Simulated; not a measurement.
# Bands by layer and vacuum level of trilayer HgBr2

Aim: the bands that angle-resolved photoemission would see on trilayer HgBr2, and the vacuum level. Spin–orbit coupling is left out of the bands unless a step names it.

Method: DFT, r2SCAN, plane-wave PAW, default files, scalar-relativistic.

### 1. The structure

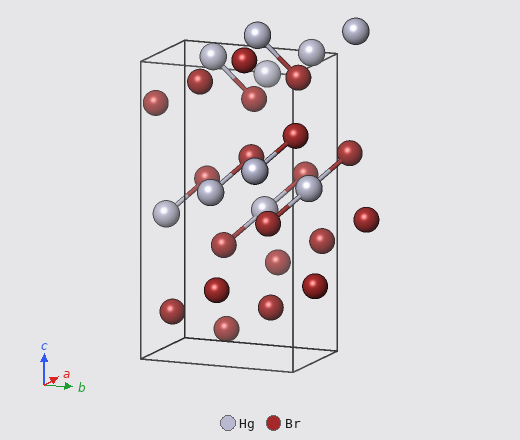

Start, viewed from a free direction; mercury light grey, bromine red. 2×1×1 cells are drawn. This picture shows the conventional cell, with its axes. Bonds to atoms that aren't drawn are left out. Some periodic images of atoms are drawn too.

### 2. The crystal that the slab is cut from

The crystal itself, as given and without relaxation, is the reference for what the surface changes.

The input, input.yaml:

```yaml
crystal:
  lattice:
    - [2.314, -3.401, 0.0]
    - [2.314, 3.401, 0.0]
    - [0.0, 0.0, 12.476]
  atoms:
    - { symbol: Hg, position: [0.8313, 0.1687, 0.0041] }
    - { symbol: Hg, position: [0.1687, 0.8313, 0.5041] }
    - { symbol: Br, position: [0.4363, 0.5637, 0.3733] }
    - { symbol: Br, position: [0.5637, 0.4363, 0.8733] }
    - { symbol: Br, position: [0.0994, 0.9006, 0.1346] }
    - { symbol: Br, position: [0.9006, 0.0994, 0.6346] }
kpoints:
  mp_grid: { grid: [8, 8, 4] }
scf:
  occupations: { method: fermi_dirac, width: 0.02 }
  n_extra_bands: 12
hamiltonian:
  xc: r2scan
  pseudopotentials: { kind: paw }
output:
  forces: true
  stress: true
  efg: { contact_densities: true }
  dos:
    projected: true
    de: 0.05
    e_range: [-30, 12]
    nscf_kmesh: { grid: [10, 10, 4] }
```

Command:

```sh
$ dft run input.yaml --threads 4 --pin off --max-ram 8192MiB --backend cpu --events-out ev --progress --plain --runs-dir out
```

Numbers of over 12 decimals in the logs are rounded to 6 here.

Output:

```text
scf.n_extra_bands = 12 over 34 filled bands (N_el = 68.0): the run solves 46 bands
Hg: output.efg is read without spin–orbit coupling, which moves field gradients at and beside such atoms by some per cent and up to a factor of two; PAW files take it under magnetization.noncollinear and magnetization.spin_orbit
Engine: dft, x86_64-unknown-linux-gnu
Pseudopotentials: kind: paw
Pseudopotential: Hg, paw, valence charge 20, recommended cutoff 500 eV (meta_gga), Hg.paw
Pseudopotential: Br, paw, valence charge 7, recommended cutoff 500 eV (meta_gga), Br.paw
Functional definition: r2SCAN
  parameter k0 = 0.174
  parameter k1 = 0.065
  parameter a1 = 4.9479
  exchange = r2scan_x(k0 = k0, k1 = k1, a1 = a1)
  correlation = r2scan_c
Crystal: 6 atoms, lattice volume = 196.370 Å³
Basis set: ecut = 500 eV, 4989 PW (Γ), exchange–correlation on 128×128×384 points (64 copies of the dense FFT grid, shifted against one another)
Bands: 46, of which v1, the nominal top of the filled ones, is band 34 counted from 1 (33 counted from 0)
Symmetry: 4 space group operations
Space group: Cmc21 (ITA 36), of the structure as read, at distance tolerance 5.8e-5 Å
k-points: 63 of 256 (time reversal used)
Non-local potential: Hg, projectors of the file, l = 0: 3, l = 1: 2, l = 2: 2, l = 3: 1
Non-local potential: Br, projectors of the file, l = 0: 2, l = 1: 2, l = 2: 2
PAW form: soft (Blöchl's): semilocal exchange-correlation on the pseudo side does not see the compensation charge
PAW frozen core: Hg, regenerated for the run's functional (the file was generated under x = pbe(κ = 0.804, μ = 0.219515), c = pbe(β = 0.066725))
PAW frozen core: Br, regenerated for the run's functional (the file was generated under x = pbe(κ = 0.804, μ = 0.219515), c = pbe(β = 0.066725))
PAW one-centre angular grid: Hg, 590 points (default); XC on 160 Gauss nodes
PAW one-centre angular grid: Br, 302 points (default); XC on 160 Gauss nodes
Initial density: superposition of atomic densities (neutral atoms: chi_scale 0, normalization atom), corrected by the library's trained network
Initial wavefunctions: pseudopotential atomic-orbital guess
Functional: x = r2scan, c = r2scan; τ floored in thin density (d = 2e-4 eV/Å³)
SCF iter   1: F=—  HF=-38830.444687 eV  |F-HF|=—  |Δ(HF+E_count)|=         —  Δρ=5.43e-3  dr2=4.80e-2  dr2_τ=7.27e-2  ethr=1.77e-3  ⟨swp⟩=8.0  Hψ=14311  notcnv=0  defer=48
preconditioner: auto → Resta (q_TF=auto, 2.286 Å⁻¹)  ε∞=3.2  [insulator: Δε(μ)=2.979 eV  Ē_g=12.933 eV  σ=0.020 eV  W_gap=1.00  n_scr=46 (ndim 8)  ℏωp=19.1 eV  f_vac=0.118  D(μ)=0.00/eV (n_scr^D=0)  ε∞_Penn≈3.2]
SCF iter   2: F=—  HF=-38830.456790 eV  |F-HF|=—  |Δ(HF+E_count)|=   1.21e-2  Δρ=2.45e-3  dr2=6.56e-3  dr2_τ=1.54e-3  ethr=7.06e-5  ⟨swp⟩=2.4  Hψ=5474  notcnv=0  defer=374
SCF iter   3: F=—  HF=-38830.457992 eV  |F-HF|=—  |Δ(HF+E_count)|=   1.20e-3  Δρ=6.78e-4  dr2=8.24e-4  dr2_τ=2.91e-5  ethr=9.64e-6  ⟨swp⟩=3.0  Hψ=4940  notcnv=0  defer=374
SCF iter   4: F=—  HF=-38830.458071 eV  |F-HF|=—  |Δ(HF+E_count)|=   7.94e-5  Δρ=1.52e-4  dr2=3.68e-5  dr2_τ=1.30e-5  ethr=1.21e-6  ⟨swp⟩=2.0  Hψ=3187  notcnv=0  defer=374
SCF iter   5: F=—  HF=-38830.458105 eV  |F-HF|=—  |Δ(HF+E_count)|=   3.38e-5  Δρ=5.15e-5  dr2=3.98e-6  dr2_τ=2.72e-7  ethr=5.41e-8  ⟨swp⟩=2.1  Hψ=4358  notcnv=0  defer=374
SCF iter   6: F=—  HF=-38830.458109 eV  |F-HF|=—  |Δ(HF+E_count)|=   4.00e-6  Δρ=7.56e-6  dr2=1.57e-7  dr2_τ=1.05e-8  ethr=5.86e-9  ⟨swp⟩=2.0  Hψ=3786  notcnv=0  defer=374
SCF iter   7: F=-38830.458109 eV  HF=-38830.458109 eV  |F-HF|=9.36e-9  |Δ(HF+E_count)|=   1.58e-7  Δρ=2.11e-6  dr2=1.41e-8  dr2_τ=6.65e-10  ethr=1.47e-10  ⟨swp⟩=11.2  Hψ=14162  notcnv=0
SCF 1 converged in 7 iterations: F = -38830.458109 eV  dr2 = 1.41e-8
  greatest PAW one-centre occupation: 1.001 electrons in one spin orbital (limit 2), on the Hg atom at site 1 (counted from 0), in its partial waves of l = 0
NSCF: frozen V_eff on 93 k-points
SCF converged after 7 iterations
Free energy (F): -38830.458109 eV
Harris-Foulkes:  -38830.458109 eV  (|F-HF|=9.36e-9)
Internal energy: -38830.458109 eV  (E = F + TS)
E sigma→0 (E₀):  -38830.458109 eV
Fermi energy:    4.654298 eV
--- Per-component energies (eV) ---
  E_band       = -1270.972967
  E_kinetic    = 1739.895527
  E_local      = -9337.262186  (includes V_loc(G=0)·N_el)
  E_nonlocal   = 431.023212
  E_hartree    = 3914.322108
  E_xc         = -1415.456211
  E_vxc        = -1032.025266  (∫ρ·V_xc dr)
  E_paw        = -29024.935366  (= ΣΔE_a)
  E_vpaw       = -964.046756  (= ΣTr[D̂ρ^β])
  E_aug_tail   = 0.000782  (compensation charges beyond the density's cutoff)
  E_vtau       = 62.788502  (kinetic-family band-sum trace: ∫τ·v_τ [+ j·A + Jᵃ·Aᵃ] dr)
  E_ewald      = -5137.115346
  E_core_change = -0.930630  (= ΣΔE_core)
  E_smearing   = -0.000000  (= −TS)
  E_closure    = 0.000000  (closes the sum)
  Σ components = -38830.458109   (vs F -38830.458109, Δ=0.00e0)
--- Forces (eV/Å), atoms counted from 1 ---
  atom   1  Hg     0.00000000    -0.00759368     0.00062176
  atom   2  Hg    -0.00000000     0.00759368     0.00062176
  atom   3  Br     0.00000000    -0.21258983    -0.20822160
  atom   4  Br     0.00000000     0.21258983    -0.20822160
  atom   5  Br    -0.00000000    -0.21138612     0.20759368
  atom   6  Br    -0.00000000     0.21138612     0.20759368
  max |Σ_I F_I| component: 1.23e-5 eV/Å
--- Stress (GPa, compression-positive) ---
        0.662463       0.000000      -0.000000
        0.000000       1.975068       0.000000
       -0.000000       0.000000       1.687285
  P = ⅓ Tr σ = 1.4416 GPa (14.416 kbar)
--- PAW observables at the nuclei: V_zz in 10²¹ V/m², potentials from the cell's mean, atoms counted from 1 ---
  atom   1  Hg V_zz =   -52.431627   η = 0.0105   by run symmetry: allowed
            electrostatic potential = -16784.893051 V   contact ρ = 14123044.569916 e/Å³
  atom   2  Hg V_zz =   -52.431627   η = 0.0105   by run symmetry: allowed
            electrostatic potential = -16784.893051 V   contact ρ = 14123044.569916 e/Å³
  atom   3  Br V_zz =   +43.978920   η = 0.0071   by run symmetry: allowed
            electrostatic potential = -4906.739383 V   contact ρ = 293004.943657 e/Å³
  atom   4  Br V_zz =   +43.978920   η = 0.0071   by run symmetry: allowed
            electrostatic potential = -4906.739383 V   contact ρ = 293004.943657 e/Å³
  atom   5  Br V_zz =   +44.263260   η = 0.0232   by run symmetry: allowed
            electrostatic potential = -4906.736274 V   contact ρ = 293005.170457 e/Å³
  atom   6  Br V_zz =   +44.263260   η = 0.0232   by run symmetry: allowed
            electrostatic potential = -4906.736274 V   contact ρ = 293005.170457 e/Å³
--- Band table (eV; the first three rows and the last of 63) ---
  k-point 0: bands = [... 30 lower, 2.8097, 2.8999, 3.0667, 3.1049, 6.1149, 7.2304, 8.6730, 8.7627, ... 8 higher]
  k-point 1: bands = [... 30 lower, 2.7779, 2.8850, 3.1170, 3.1180, 6.2734, 7.0510, 8.7012, 8.7749, ... 8 higher]
  k-point 2: bands = [... 30 lower, 2.8423, 2.8423, 3.1368, 3.1368, 6.6532, 6.6532, 8.7560, 8.7560, ... 8 higher]
  k-point 62: bands = [... 30 lower, 2.6552, 2.6552, 2.8918, 2.8918, 6.7488, 6.7488, 9.2998, 9.2998, ... 8 higher]
```

The job ended after 40 s (4 threads of AMD EPYC 7B13 (Zen 3), shared host; peak memory 1.3 GiB).

Numbers from this step:

| Item | Value |
| --- | --- |
| free energy | -38830.4581 eV |
| Fermi energy | 4.654 eV |
| symmetry operations | 4 |
| pressure | 1.442 GPa |
| gap on the k-mesh | 2.978 eV |
| zero of energy | valence-band maximum |
| share of occupied states in no projected shell | 0.0064 of the occupied states in the window |

Maxima picked by a test of local sharpness, so broad peaks and shoulders can be missing; peaks within 0.45 eV of a curve's cut are left out. Valence peaks, by row:

```tsv
photon energy (eV)	binding energy (eV)	height (% of the maximum within 13 eV)	main shell	its share (%)
21.2	6.281	35.65	Hg 5d	61.32
21.2	5.681	61.38	Hg 5d	86.45
21.2	5.231	65.58	Hg 5d	95.68
21.2	3.381	42.33	Br 4p	84.77
21.2	2.381	43	Br 4p	98.4
21.2	1.881	56.19	Br 4p	98.62
21.2	0.6308	100	Br 4p	98.09
21.2	0.1808	84.77	Br 4p	96.77
100	13.93	13.36	Br 4s	91.68
100	6.281	36.61	Hg 5d	94.88
100	5.681	84.96	Hg 5d	99.22
100	5.231	100	Hg 5d	99.7
100	3.381	12.3	Hg 5d	70.29
100	1.881	4.826	Br 4p	77.89
100	0.6308	9.607	Br 4p	69.26
100	0.1808	9.822	Br 4p	56.66
1487	13.93	19.64	Br 4s	93.66
1487	6.281	38.92	Hg 5d	88.83
1487	5.681	85.82	Hg 5d	97.78
1487	5.231	100	Hg 5d	99.24
1487	3.381	19.28	Hg 5d	44.65
1487	1.881	12.79	Br 4p	91.11
1487	0.6308	23.62	Br 4p	87.32
1487	0.1808	21.61	Br 4p	79.81
5415	13.93	28.09	Br 4s	95.13
5415	6.281	38.7	Hg 5d	89.45
5415	5.681	85.42	Hg 5d	98.34
5415	5.231	100	Hg 5d	99.35
5415	3.381	19.86	Hg 5d	43.39
5415	1.881	8.948	Br 4p	85.92
5415	0.6308	16.7	Br 4p	81.49
5415	0.1808	15.96	Br 4p	71.32
8048	13.93	36.87	Br 4s	95.91
8048	6.281	39.33	Hg 5d	87.95
8048	5.681	85.41	Hg 5d	98.28
8048	5.231	100	Hg 5d	99.27
8048	3.381	22.77	Hg 5d	37.83
8048	1.881	8.729	Br 4p	84.28
8048	0.6308	16.2	Br 4p	80.38
8048	0.1808	15.67	Br 4p	69.5
```

The spectra weight each projected shell by its atomic cross section (Dirac–Hartree–Slater) and angular factor, for unpolarised light with the analyser at 90° from the beam. Broadening, on top of any smearing of the DOS itself: a Gaussian of 0.15 eV and a Lorentzian of 0.05 eV plus 0.03 times the binding energy (full widths), Fermi edge at 300 K. Curves are cut 10 eV under the photon energy, above any shell that the free atom's threshold puts out of reach, or at the lower edge of the window: 11.2 eV at 21.2 eV, 15.9 eV at 100 eV, 15.9 eV at 1486.7 eV, 15.9 eV at 5414.7 eV and 15.9 eV at 8047.8 eV. Dipole terms alone, which is rough above 3 keV; no background, satellites or final-state effects.

How the area divides among the shells (%):

```tsv
shell	21.2 eV	100 eV	1486.7 eV	5414.7 eV	8047.8 eV
Hg 6s	0.2	0.3	0.8	1.8	2.6
Hg 5d	26.6	79.9	63.6	64.3	60.5
Br 4s	0.0	10.5	12.6	18.5	23.0
Br 4p	73.1	9.3	23.0	15.3	13.8
```

[end of part 1 of 4]

[Logs are printed without paths, hosts, clocks, repeated set-up lines and the standing remarks that a program may print on its own settings, such as how far it seeks lower states.]

[Hosts, paths, dates, database ids (printed as entryN), source tags and the programs' standing remarks are cut or masked in the printed files.]

[Maps of the electrostatic potential energy from the program leave out the sawtooth potential of an applied field or a dipole correction, so their vacuum need not be flat; work functions include it.]
